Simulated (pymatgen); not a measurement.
# X-ray and neutron powder patterns of TiCo₃

TiCo₃ in the cubic space group Pm3̄m, a = 3.571 Å. Both patterns were computed from this one structure by kinematic theory, for Mo Kα radiation (0.7107 Å) and neutrons of 2.0775 Å (nuclear scattering alone). The axis Q = 4π sin θ/λ doesn’t depend on the wavelength, so lines of the same planes stand at the same place.

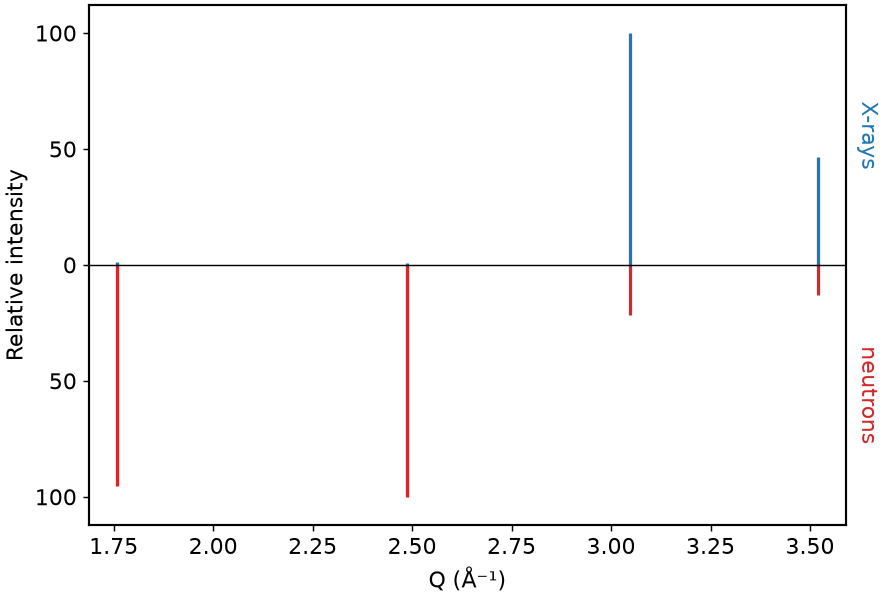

In the range that both cover, (111) (d = 2.062 Å) is the strongest line with X-rays and (110) (d = 2.525 Å) with neutrons. (110) goes from 1 % with X-rays to 100 % with neutrons. (111) goes from 100 % with X-rays to 22 % with neutrons. X-rays scatter from electrons, so Co with 27 of them outweighs Ti with 22, and the atoms' scattering falls off towards high Q. Neutrons scatter from nuclei, without such a fall-off, and with scattering lengths that have nothing to do with the number of electrons: 2.5 fm for Co and −3.4 fm for Ti. The negative sign of Ti means a phase opposite to that of the other nuclei. The X-ray pattern was computed with a B factor of 0.9 Å², the neutron pattern with the atoms at rest. Both patterns are scaled to their strongest line in the range shown; lines under about 0.5 % are missing.

Wall times of the underlying runs (pymatgen, TiCo3), all on 1 thread of Arm Neoverse V2, shared host:

| run | wall time |
| --- | --- |
| X-ray powder pattern | 1.3 s |
| neutron powder pattern | 1.3 s |
